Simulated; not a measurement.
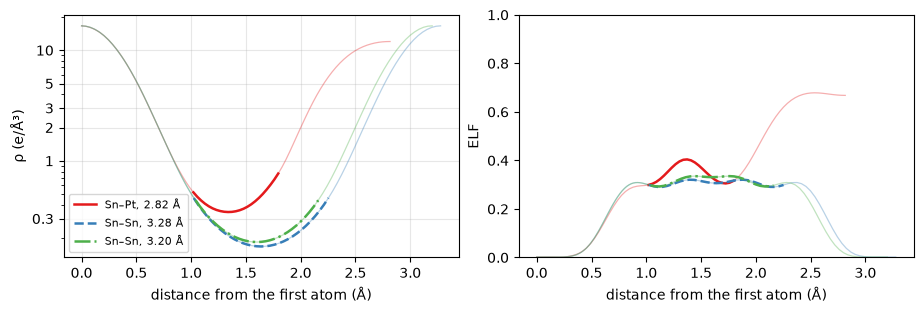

Figure. Sn$_{2}$Pt. Valence electron density and electron localisation function along straight lines between neighbouring atoms. Thin, pale parts lie inside the atomic spheres.

Space group I4/mmm; changed on purpose from its base cell (normal strain along x -0.0233, normal strain along z +0.0000); computed pressure about 2 GPa in this cell.

Method: DFT PBE, scalar-relativistic, plane waves, PAW.

Core electrons are frozen (PAW), and the valence fields are smoothed inside the atomic spheres.

> Compare the contacts.

Sn–Pt (2.82 Å): ρ at the midpoint is about 0.35 e/Å³; the ELF is about 0.40 at the midpoint.
Sn–Sn (3.28 Å): the density is about 0.17 e/Å³ at the midpoint; the ELF is about 0.30 at the midpoint (no localised pair shows between them).
Sn–Sn (3.20 Å): ρ is about 0.18 e/Å³ halfway; the ELF is about 0.35 at the midpoint (no shared electron pair shows on this line).

Timing: the PBE single point behind this (3 atoms in its input) took 12 s of wall time on one thread of Arm Neoverse V2. The host was shared with other jobs. The program was a development build.
